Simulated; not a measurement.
Run report: Al7Ru3, geometry relaxation (part 1 of 3)

System: Al7Ru3 (slab, 20 atoms in the cell).
Method: DFT PBE, scalar-relativistic, plane waves, PAW, no spin polarisation.

The structure derives from a Materials Project entry. The input holds or restrains some coordinates. Forces given for the steps count only the free coordinates. It belongs to a series of runs on one base structure; here: clean surface, atoms relaxed.

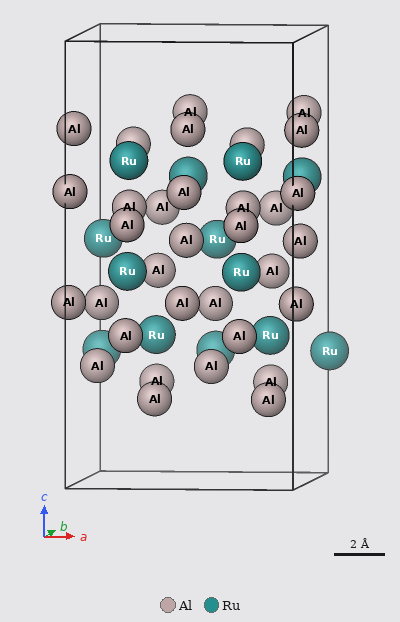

The starting structure (spheres-only view of the 2 × 1 repeat of the cell, with the vacuum cut short, seen slightly off an axis). An atom can appear more than once, as a periodic image.

### Input
```yaml
crystal:
  lattice:
    - [4.63173191, 0.0, 0.0]
    - [1.19483107, 4.83652855, 0.0]
    - [0.0, 0.0, 28.3781249092]
  atoms:
    - { symbol: Al, position: [0.69452707, 0.29108679, 0.2995264848] }
    - { symbol: Al, position: [0.54985236, 0.82334552, 0.3114409816] }
    - { symbol: Al, position: [0.15619227, 0.41112156, 0.3438603629] }
    - { symbol: Ru, position: [0.03169959, 0.93888022, 0.3541128051] }
    - { symbol: Ru, position: [0.63803951, 0.52665626, 0.386532176] }
    - { symbol: Al, position: [0.51354682, 0.05441492, 0.3967846182] }
    - { symbol: Al, position: [0.11988674, 0.64219096, 0.4292039891] }
    - { symbol: Al, position: [0.97521203, 0.17444969, 0.4411184963] }
    - { symbol: Al, position: [0.58155195, 0.76222573, 0.4735378775] }
    - { symbol: Ru, position: [0.45705926, 0.28998439, 0.4837903094] }
    - { symbol: Ru, position: [0.06339918, 0.87776044, 0.5162096906] }
    - { symbol: Al, position: [0.93890649, 0.40551909, 0.5264621225] }
    - { symbol: Al, position: [0.54524641, 0.99329514, 0.5588815037] }
    - { symbol: Al, position: [0.4005717, 0.52555386, 0.5707960109] }
    - { symbol: Al, position: [0.00691162, 0.11332991, 0.6032153818] }
    - { symbol: Ru, position: [0.88241893, 0.64108857, 0.613467824] }
    - { symbol: Ru, position: [0.48875885, 0.22886461, 0.6458871949] }
    - { symbol: Al, position: [0.36426616, 0.75662327, 0.6561396371] }
    - { symbol: Al, position: [0.97060608, 0.34439931, 0.6885590184] }
    - { symbol: Al, position: [0.82593137, 0.87665804, 0.7004735152] }
basis:
  ecutwfc: 420.0
  fft_grid_basis: typed
kpoints:
  mp_grid: { grid: [6, 5, 1] }
hamiltonian:
  xc: pbe
scf:
  occupations: { method: gaussian, width: 0.1 }
output:
  forces: true
  eigenvalues: true
efield:
  axis: 3
  dipole_correction: true
  ramp_width: 0.04
relax:
  adjacent_minimum: "off"
  f_tol: 0.04
  max_steps: 40
  constraints: [{ sites: [0, 1, 2, 3, 4, 5, 6, 7, 8, 9] }]
```

Machine: 2 threads of Intel Xeon (Granite Rapids), 32 GiB of memory available, shared host.

Launched with:
```bash
dft run input.yaml --threads 2 --pin off --max-ram 4423MiB --backend cpu --events-out ev --progress --plain --runs-dir out
```

### Log
```
Engine: dft, x86_64-unknown-linux-gnu
Pseudopotentials: kind: paw
Pseudopotential: Al, paw, valence charge 3, recommended cutoff 420 eV (normal), Al.paw
Pseudopotential: Ru, paw, valence charge 16, recommended cutoff 420 eV (normal), Ru.paw
Functional definition: PBE
  parameter kappa = 0.804
  parameter beta = 0.06672455060314922
  exchange = pbe_x(kappa = kappa, mu = beta*pi^2/3)
  correlation = pbe_c(beta = beta)
Crystal: 20 atoms, lattice volume = 635.713 Å³
Basis set: ecut = 420 eV, 12417 PW (Γ), exchange–correlation on 64×72×384 points (8 copies of the dense FFT grid, shifted against one another)
Bands: 89, of which v1, the nominal top of the filled ones, is band 69 counted from 1 (68 counted from 0)
Symmetry: 1 space group operations
k-points: 16 of 30 (time reversal used)
Non-local potential: Al, projectors of the file, l = 0: 2, l = 1: 2, l = 2: 1
Non-local potential: Ru, projectors of the file, l = 0: 3, l = 1: 2, l = 2: 2, l = 3: 1
PAW form: soft (Blöchl's): semilocal exchange-correlation on the pseudo side does not see the compensation charge
PAW one-centre angular grid: Al, 110 points (default); XC on 64 Gauss nodes
PAW one-centre angular grid: Ru, 590 points (default); XC on 64 Gauss nodes
Initial density: superposition of atomic densities (neutral atoms: chi_scale 0, normalization atom), corrected by the library's trained network
Initial wavefunctions: pseudopotential atomic-orbital guess
Functional: x = pbe(κ = 0.804, μ = 0.2195149727645171), c = pbe(β = 0.06672455060314922)
SCF iter   1: F=—  HF=-42804.970673 eV  |F-HF|=—  |Δ(HF+E_count)|=         —  Δρ=5.83e-3  dr2=3.64e-1  ethr=1.77e-3  p=0.000 e·Å  D=1.02e-10 V/Å  ΔV_dip=-0.00 eV  dr2_dipole=1.48e-6  V_vac-E_F(+/−)=4.47/4.47 eV  ⟨swp⟩=9.4  Hψ=7524  notcnv=0  defer=16
efield: sawtooth ramp at fractional position 0.9800 (placed from the atoms, in the widest stretch of the axis that holds none; the zero of the levels goes with the place), width 0.0400; the density the first Hamiltonian is built on has a dipole p = 0.000 e·Å; the dipole correction subtracts the counter field D = 1.02e-10 V/Å, which shifts the + side's vacuum level by -0.00 eV against the − side's; the planar-averaged density in the ramp window peaks in size at 2.5e-6 e/Å³
preconditioner: auto → LDOS  [metal: Δε(μ)=0.032 eV  Ē_g=6.021 eV  σ=0.100 eV  W_gap=0.17  n_scr=100 (ndim 8)  ℏωp=14.0 eV  f_vac=0.483  D(μ)=3.67/eV (n_scr^D=8)  β→1.0]
SCF iter   2: F=—  HF=-42804.961911 eV  |F-HF|=—  |Δ(HF+E_count)|=   8.76e-3  Δρ=6.20e-3  dr2=5.16e-1  ethr=2.64e-4  p=0.000 e·Å  D=1.23e-6 V/Å  ΔV_dip=-0.00 eV  dr2_dipole=8.68e-6  V_vac-E_F(+/−)=4.63/4.63 eV  ⟨swp⟩=2.1  Hψ=2421  notcnv=0  defer=199
SCF iter   3: F=—  HF=-42804.926049 eV  |F-HF|=—  |Δ(HF+E_count)|=   3.59e-2  Δρ=2.92e-3  dr2=1.14e-1  ethr=2.64e-4  p=-0.000 e·Å  D=-9.46e-6 V/Å  ΔV_dip=0.00 eV  dr2_dipole=9.72e-9  V_vac-E_F(+/−)=4.59/4.59 eV  ⟨swp⟩=2.1  Hψ=1869  notcnv=0  defer=199
SCF iter   4: F=—  HF=-42804.917110 eV  |F-HF|=—  |Δ(HF+E_count)|=   8.94e-3  Δρ=9.39e-4  dr2=1.08e-2  ethr=8.25e-5  p=-0.000 e·Å  D=-1.97e-6 V/Å  ΔV_dip=0.00 eV  dr2_dipole=1.94e-8  V_vac-E_F(+/−)=4.60/4.60 eV  ⟨swp⟩=2.1  Hψ=1767  notcnv=0  defer=199
SCF iter   5: F=—  HF=-42804.916433 eV  |F-HF|=—  |Δ(HF+E_count)|=   6.76e-4  Δρ=3.10e-4  dr2=1.22e-3  ethr=7.81e-6  p=0.000 e·Å  D=3.67e-7 V/Å  ΔV_dip=-0.00 eV  dr2_dipole=4.13e-9  V_vac-E_F(+/−)=4.61/4.61 eV  ⟨swp⟩=2.2  Hψ=2116  notcnv=0  defer=62
SCF iter   6: F=—  HF=-42804.916467 eV  |F-HF|=—  |Δ(HF+E_count)|=   3.35e-5  Δρ=1.31e-4  dr2=2.94e-4  ethr=8.86e-7  p=0.000 e·Å  D=1.03e-6 V/Å  ΔV_dip=-0.00 eV  dr2_dipole=8.35e-10  V_vac-E_F(+/−)=4.61/4.61 eV  ⟨swp⟩=2.0  Hψ=1857  notcnv=0  defer=62
SCF iter   7: F=-42804.916494 eV  HF=-42804.916497 eV  |F-HF|=3.04e-6  |Δ(HF+E_count)|=   3.01e-5  Δρ=6.28e-5  dr2=2.85e-5  ethr=2.90e-8  p=0.000 e·Å  D=5.71e-7 V/Å  ΔV_dip=-0.00 eV  dr2_dipole=1.79e-9  V_vac-E_F(+/−)=4.61/4.61 eV  ⟨swp⟩=18.2  Hψ=8778  notcnv=0
SCF 1 converged in 7 iterations: F = -42804.916494 eV  dr2 = 2.85e-5
  greatest PAW one-centre occupation: 0.998 electrons in one spin orbital (limit 2), on the Ru atom at site 3 (counted from 0), in its partial waves of l = 0
relax step   1: F+E_penalty+E_count = -42804.91649406 eV  Δ(F+E_penalty+E_count) = +0.000e0 eV  max|allowed force component| = 6.432e-1 eV/Å  Δτ_max = 0.0000 Å  (7 SCF iters, dr2 threshold 4.00e-5 eV, accepted)
Initial density: handed on by an earlier stage of this run
Initial wavefunctions: those handed on with the density
iter 1 solved again at ethr=8.83e-5 eV; its pass at ethr=3.10e-3 eV (dr2=1.22e-1 eV) is discarded
SCF iter   1: F=—  HF=-42805.099108 eV  |F-HF|=—  |Δ(HF+E_count)|=         —  Δρ=3.55e-3  dr2=1.26e-1  ethr=8.83e-5  p=0.000 e·Å  D=5.56e-7 V/Å  ΔV_dip=-0.00 eV  dr2_dipole=2.53e-2  V_vac-E_F(+/−)=4.65/4.65 eV  ⟨swp⟩=2.0  Hψ=5383  notcnv=0  defer=197
efield: sawtooth ramp at fractional position 0.9800 (handed on by an earlier solve), width 0.0400; the density the first Hamiltonian is built on has a dipole p = 0.000 e·Å; the dipole correction subtracts the counter field D = 5.56e-7 V/Å, which shifts the + side's vacuum level by -0.00 eV against the − side's; the planar-averaged density in the ramp window peaks in size at 3.8e-7 e/Å³
preconditioner: auto → LDOS  [metal: Δε(μ)=0.061 eV  Ē_g=5.991 eV  σ=0.100 eV  W_gap=0.32  n_scr=100 (ndim 8)  ℏωp=14.0 eV  f_vac=0.478  D(μ)=3.85/eV (n_scr^D=8)  β→1.0]
SCF iter   2: F=—  HF=-42805.100639 eV  |F-HF|=—  |Δ(HF+E_count)|=   1.53e-3  Δρ=2.65e-3  dr2=1.57e-1  ethr=8.83e-5  p=0.005 e·Å  D=1.30e-3 V/Å  ΔV_dip=-0.04 eV  dr2_dipole=1.63e-7  V_vac-E_F(+/−)=4.57/4.60 eV  ⟨swp⟩=2.0  Hψ=2342  notcnv=0  defer=197
SCF iter   3: F=—  HF=-42805.084722 eV  |F-HF|=—  |Δ(HF+E_count)|=   1.59e-2  Δρ=1.81e-3  dr2=5.73e-2  ethr=8.83e-5  p=0.006 e·Å  D=1.78e-3 V/Å  ΔV_dip=-0.05 eV  dr2_dipole=3.82e-4  V_vac-E_F(+/−)=4.56/4.61 eV  ⟨swp⟩=2.1  Hψ=2239  notcnv=0  defer=197
SCF iter   4: F=—  HF=-42805.080429 eV  |F-HF|=—  |Δ(HF+E_count)|=   4.29e-3  Δρ=7.48e-4  dr2=8.34e-3  ethr=4.15e-5  p=0.006 e·Å  D=1.75e-3 V/Å  ΔV_dip=-0.05 eV  dr2_dipole=1.12e-5  V_vac-E_F(+/−)=4.56/4.61 eV  ⟨swp⟩=2.0  Hψ=1618  notcnv=0  defer=197
SCF iter   5: F=—  HF=-42805.079885 eV  |F-HF|=—  |Δ(HF+E_count)|=   5.44e-4  Δρ=1.58e-4  dr2=3.18e-4  ethr=6.04e-6  p=0.006 e·Å  D=1.76e-3 V/Å  ΔV_dip=-0.05 eV  dr2_dipole=3.19e-5  V_vac-E_F(+/−)=4.56/4.61 eV  ⟨swp⟩=2.1  Hψ=2023  notcnv=0  defer=197
SCF iter   6: F=—  HF=-42805.079879 eV  |F-HF|=—  |Δ(HF+E_count)|=   5.51e-6  Δρ=6.25e-5  dr2=6.18e-5  ethr=2.31e-7  p=0.006 e·Å  D=1.79e-3 V/Å  ΔV_dip=-0.05 eV  dr2_dipole=8.87e-6  V_vac-E_F(+/−)=4.56/4.61 eV  ⟨swp⟩=2.4  Hψ=2251  notcnv=0  defer=197
SCF iter   7: F=-42805.079879 eV  HF=-42805.079884 eV  |F-HF|=4.35e-6  |Δ(HF+E_count)|=   4.28e-6  Δρ=3.18e-5  dr2=1.24e-5  ethr=1.87e-8  p=0.006 e·Å  D=1.81e-3 V/Å  ΔV_dip=-0.05 eV  dr2_dipole=1.91e-6  V_vac-E_F(+/−)=4.56/4.61 eV  ⟨swp⟩=18.7  Hψ=8108  notcnv=0
SCF 2 converged in 7 iterations: F = -42805.079879 eV  dr2 = 1.24e-5
relax step   2: F+E_penalty+E_count = -42805.07987926 eV  Δ(F+E_penalty+E_count) = -1.634e-1 eV  max|allowed force component| = 2.802e-1 eV/Å  Δτ_max = 0.1546 Å  (7 SCF iters, dr2 threshold 2.59e-5 eV, accepted)
SCF iter   1: F=—  HF=-42805.136858 eV  |F-HF|=—  |Δ(HF+E_count)|=         —  Δρ=2.75e-3  dr2=1.14e-1  ethr=6.06e-4  p=0.006 e·Å  D=1.81e-3 V/Å  ΔV_dip=-0.05 eV  dr2_dipole=1.68e-2  V_vac-E_F(+/−)=4.57/4.62 eV  ⟨swp⟩=3.8  Hψ=3125  notcnv=0  defer=187
efield: sawtooth ramp at fractional position 0.9800 (handed on by an earlier solve), width 0.0400; the density the first Hamiltonian is built on has a dipole p = 0.006 e·Å; the dipole correction subtracts the counter field D = 1.81e-3 V/Å, which shifts the + side's vacuum level by -0.05 eV against the − side's; the planar-averaged density in the ramp window peaks in size at 2.6e-7 e/Å³
preconditioner: auto → LDOS  [metal: Δε(μ)=0.055 eV  Ē_g=5.982 eV  σ=0.100 eV  W_gap=0.29  n_scr=100 (ndim 8)  ℏωp=14.0 eV  f_vac=0.477  D(μ)=3.83/eV (n_scr^D=8)  β→1.0]
SCF iter   2: F=—  HF=-42805.139433 eV  |F-HF|=—  |Δ(HF+E_count)|=   2.58e-3  Δρ=2.35e-3  dr2=1.73e-1  ethr=8.23e-5  p=0.026 e·Å  D=7.28e-3 V/Å  ΔV_dip=-0.21 eV  dr2_dipole=1.33e-2  V_vac-E_F(+/−)=4.41/4.61 eV  ⟨swp⟩=3.2  Hψ=2886  notcnv=0  defer=186
SCF iter   3: F=—  HF=-42805.122156 eV  |F-HF|=—  |Δ(HF+E_count)|=   1.73e-2  Δρ=1.57e-3  dr2=3.71e-2  ethr=8.23e-5  p=0.019 e·Å  D=5.50e-3 V/Å  ΔV_dip=-0.16 eV  dr2_dipole=1.19e-4  V_vac-E_F(+/−)=4.46/4.61 eV  ⟨swp⟩=2.2  Hψ=1930  notcnv=0  defer=186
SCF iter   4: F=—  HF=-42805.118661 eV  |F-HF|=—  |Δ(HF+E_count)|=   3.50e-3  Δρ=7.06e-4  dr2=6.51e-3  ethr=2.69e-5  p=0.019 e·Å  D=5.45e-3 V/Å  ΔV_dip=-0.15 eV  dr2_dipole=3.73e-5  V_vac-E_F(+/−)=4.46/4.61 eV  ⟨swp⟩=2.1  Hψ=1787  notcnv=0  defer=186
SCF iter   5: F=—  HF=-42805.117940 eV  |F-HF|=—  |Δ(HF+E_count)|=   7.21e-4  Δρ=1.35e-4  dr2=2.47e-4  ethr=4.72e-6  p=0.019 e·Å  D=5.54e-3 V/Å  ΔV_dip=-0.16 eV  dr2_dipole=5.07e-5  V_vac-E_F(+/−)=4.45/4.61 eV  ⟨swp⟩=2.2  Hψ=1884  notcnv=0  defer=186
SCF iter   6: F=—  HF=-42805.118504 eV  |F-HF|=—  |Δ(HF+E_count)|=   5.63e-4  Δρ=9.51e-5  dr2=1.50e-4  ethr=1.79e-7  p=0.020 e·Å  D=5.59e-3 V/Å  ΔV_dip=-0.16 eV  dr2_dipole=9.08e-6  V_vac-E_F(+/−)=4.45/4.61 eV  ⟨swp⟩=2.8  Hψ=2682  notcnv=0  defer=184
SCF iter   7: F=—  HF=-42805.118494 eV  |F-HF|=—  |Δ(HF+E_count)|=   9.38e-6  Δρ=2.88e-5  dr2=1.29e-5  ethr=1.09e-7  p=0.020 e·Å  D=5.60e-3 V/Å  ΔV_dip=-0.16 eV  dr2_dipole=2.71e-6  V_vac-E_F(+/−)=4.45/4.61 eV  ⟨swp⟩=2.0  Hψ=1660  notcnv=0  defer=184
SCF iter   8: F=-42805.118497 eV  HF=-42805.118498 eV  |F-HF|=1.22e-6  |Δ(HF+E_count)|=   4.29e-6  Δρ=1.42e-5  dr2=2.88e-6  ethr=3.56e-9  p=0.020 e·Å  D=5.61e-3 V/Å  ΔV_dip=-0.16 eV  dr2_dipole=8.18e-7  V_vac-E_F(+/−)=4.45/4.61 eV  ⟨swp⟩=18.2  Hψ=7924  notcnv=0
SCF 3 converged in 8 iterations: F = -42805.118497 eV  dr2 = 2.88e-6
  greatest PAW one-centre occupation: 0.998 electrons in one spin orbital (limit 2), on the Ru atom at site 16 (counted from 0), in its partial waves of l = 0
relax step   3: F+E_penalty+E_count = -42805.11849721 eV  Δ(F+E_penalty+E_count) = -3.862e-2 eV  max|allowed force component| = 2.177e-1 eV/Å  Δτ_max = 0.1418 Å  (8 SCF iters, dr2 threshold 4.91e-6 eV, accepted)
SCF iter   1: F=—  HF=-42805.131232 eV  |F-HF|=—  |Δ(HF+E_count)|=         —  Δρ=1.21e-3  dr2=1.17e-2  ethr=1.18e-4  p=0.020 e·Å  D=5.61e-3 V/Å  ΔV_dip=-0.16 eV  dr2_dipole=7.32e-5  V_vac-E_F(+/−)=4.45/4.61 eV  ⟨swp⟩=2.0  Hψ=2616  notcnv=0  defer=194
efield: sawtooth ramp at fractional position 0.9800 (handed on by an earlier solve), width 0.0400; the density the first Hamiltonian is built on has a dipole p = 0.020 e·Å; the dipole correction subtracts the counter field D = 5.61e-3 V/Å, which shifts the + side's vacuum level by -0.16 eV against the − side's; the planar-averaged density in the ramp window peaks in size at 2.9e-7 e/Å³
preconditioner: auto → LDOS  [metal: Δε(μ)=0.058 eV  Ē_g=5.980 eV  σ=0.100 eV  W_gap=0.31  n_scr=100 (ndim 8)  ℏωp=14.0 eV  f_vac=0.478  D(μ)=3.84/eV (n_scr^D=8)  β→1.0]
SCF iter   2: F=—  HF=-42805.131581 eV  |F-HF|=—  |Δ(HF+E_count)|=   3.49e-4  Δρ=9.47e-4  dr2=2.13e-2  ethr=8.50e-6  p=0.017 e·Å  D=4.84e-3 V/Å  ΔV_dip=-0.14 eV  dr2_dipole=9.30e-4  V_vac-E_F(+/−)=4.47/4.61 eV  ⟨swp⟩=3.0  Hψ=3157  notcnv=0  defer=194
SCF iter   3: F=—  HF=-42805.129352 eV  |F-HF|=—  |Δ(HF+E_count)|=   2.23e-3  Δρ=7.38e-4  dr2=8.80e-3  ethr=8.50e-6  p=0.018 e·Å  D=5.11e-3 V/Å  ΔV_dip=-0.14 eV  dr2_dipole=2.28e-5  V_vac-E_F(+/−)=4.47/4.61 eV  ⟨swp⟩=2.0  Hψ=2219  notcnv=0  defer=194
SCF iter   4: F=—  HF=-42805.128776 eV  |F-HF|=—  |Δ(HF+E_count)|=   5.75e-4  Δρ=1.96e-4  dr2=7.47e-4  ethr=6.38e-6  p=0.018 e·Å  D=5.01e-3 V/Å  ΔV_dip=-0.14 eV  dr2_dipole=1.51e-5  V_vac-E_F(+/−)=4.47/4.61 eV  ⟨swp⟩=2.1  Hψ=1793  notcnv=0  defer=194
SCF iter   5: F=—  HF=-42805.128672 eV  |F-HF|=—  |Δ(HF+E_count)|=   1.04e-4  Δρ=5.86e-5  dr2=4.29e-5  ethr=5.41e-7  p=0.018 e·Å  D=5.00e-3 V/Å  ΔV_dip=-0.14 eV  dr2_dipole=1.31e-8  V_vac-E_F(+/−)=4.47/4.61 eV  ⟨swp⟩=2.0  Hψ=1928  notcnv=0  defer=194
SCF iter   6: F=—  HF=-42805.128672 eV  |F-HF|=—  |Δ(HF+E_count)|=   5.81e-7  Δρ=4.57e-5  dr2=3.00e-5  ethr=3.11e-8  p=0.018 e·Å  D=5.00e-3 V/Å  ΔV_dip=-0.14 eV  dr2_dipole=3.36e-7  V_vac-E_F(+/−)=4.47/4.61 eV  ⟨swp⟩=2.8  Hψ=2540  notcnv=0  defer=194
SCF iter   7: F=-42805.128667 eV  HF=-42805.128670 eV  |F-HF|=3.33e-6  |Δ(HF+E_count)|=   1.65e-6  Δρ=1.67e-5  dr2=4.39e-6  ethr=6.52e-9  p=0.018 e·Å  D=4.99e-3 V/Å  ΔV_dip=-0.14 eV  dr2_dipole=1.64e-7  V_vac-E_F(+/−)=4.47/4.61 eV  ⟨swp⟩=14.6  Hψ=7545  notcnv=0
SCF 4 converged in 7 iterations: F = -42805.128667 eV  dr2 = 4.39e-6
relax step   4: F+E_penalty+E_count = -42805.12866659 eV  Δ(F+E_penalty+E_count) = -1.017e-2 eV  max|allowed force component| = 3.839e-2 eV/Å  Δτ_max = 0.0423 Å  (7 SCF iters, dr2 threshold 8.99e-6 eV, accepted)
iter 1 solved again at ethr=3.23e-9 eV; its pass at ethr=3.10e-3 eV (dr2=4.46e-6 eV) is discarded
SCF iter   1: F=—  HF=-42805.128582 eV  |F-HF|=—  |Δ(HF+E_count)|=         —  Δρ=1.69e-5  dr2=4.48e-6  ethr=3.23e-9  p=0.018 e·Å  D=4.99e-3 V/Å  ΔV_dip=-0.14 eV  dr2_dipole=1.67e-7  V_vac-E_F(+/−)=4.47/4.61 eV  ⟨swp⟩=1.0  Hψ=3424  notcnv=0
efield: sawtooth ramp at fractional position 0.9800 (handed on by an earlier solve), width 0.0400; the density the first Hamiltonian is built on has a dipole p = 0.018 e·Å; the dipole correction subtracts the counter field D = 4.99e-3 V/Å, which shifts the + side's vacuum level by -0.14 eV against the − side's; the planar-averaged density in the ramp window peaks in size at 2.9e-7 e/Å³
preconditioner: auto → LDOS  [metal: Δε(μ)=0.059 eV  Ē_g=5.979 eV  σ=0.100 eV  W_gap=0.32  n_scr=100 (ndim 8)  ℏωp=14.0 eV  f_vac=0.478  D(μ)=3.82/eV (n_scr^D=8)  β→1.0]
SCF iter   2: F=—  HF=-42805.128674 eV  |F-HF|=—  |Δ(HF+E_count)|=   9.15e-5  Δρ=5.16e-5  dr2=4.30e-5  ethr=3.23e-9  p=0.018 e·Å  D=4.98e-3 V/Å  ΔV_dip=-0.14 eV  dr2_dipole=7.60e-9  V_vac-E_F(+/−)=4.47/4.61 eV  ⟨swp⟩=2.3  Hψ=2238  notcnv=0
SCF iter   3: F=—  HF=-42805.128670 eV  |F-HF|=—  |Δ(HF+E_count)|=   3.27e-6  Δρ=1.44e-5  dr2=2.60e-6  ethr=3.23e-9  p=0.018 e·Å  D=4.99e-3 V/Å  ΔV_dip=-0.14 eV  dr2_dipole=6.96e-9  V_vac-E_F(+/−)=4.47/4.61 eV  ⟨swp⟩=2.0  Hψ=2274  notcnv=0
SCF iter   4: F=—  HF=-42805.128670 eV  |F-HF|=—  |Δ(HF+E_count)|=   2.04e-7  Δρ=3.88e-6  dr2=2.30e-7  ethr=1.88e-9  p=0.018 e·Å  D=4.99e-3 V/Å  ΔV_dip=-0.14 eV  dr2_dipole=3.43e-9  V_vac-E_F(+/−)=4.47/4.61 eV  ⟨swp⟩=2.3  Hψ=1849  notcnv=0
SCF iter   5: F=-42805.128670 eV  HF=-42805.128670 eV  |F-HF|=3.08e-8  |Δ(HF+E_count)|=   1.63e-8  Δρ=1.60e-6  dr2=4.97e-8  ethr=7.25e-11  p=0.018 e·Å  D=4.99e-3 V/Å  ΔV_dip=-0.14 eV  dr2_dipole=4.68e-9  V_vac-E_F(+/−)=4.47/4.61 eV  ⟨swp⟩=7.2  Hψ=5558  notcnv=0
SCF 5 converged in 5 iterations: F = -42805.128670 eV  dr2 = 4.97e-8
relax step   5: F+E_penalty+E_count = -42805.12867022 eV  Δ(F+E_penalty+E_count) = -3.625e-6 eV  max|allowed force component| = 3.840e-2 eV/Å  Δτ_max = 0.0000 Å  (5 SCF iters, accepted)
```

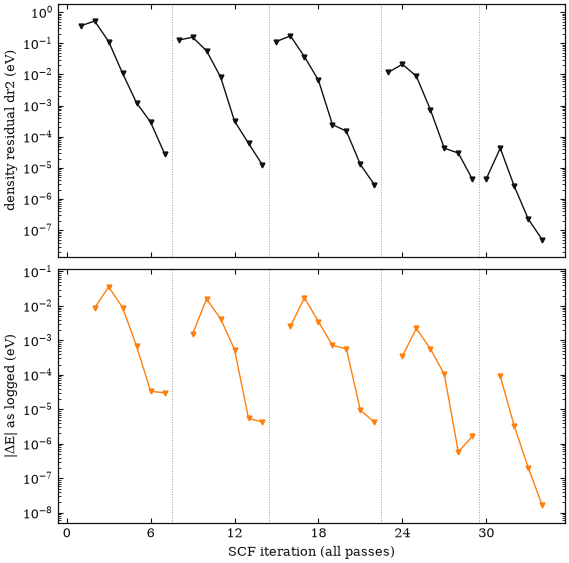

Convergence of the self-consistent field: density residual dr2 and size of the energy change against the SCF iteration. The dotted lines part the SCF passes of the relaxation: geometry steps, rejected trials and re-solves on a re-selected basis. The 5 passes take 5 to 8 iterations each, 34 in all.

Time and hardware: the PBE relaxation behind this (20 atoms in its input) took 2.4 min of wall time on 2 threads of Intel Xeon 6975P-C (Granite Rapids). The machine was shared with other jobs. The program was a development build.
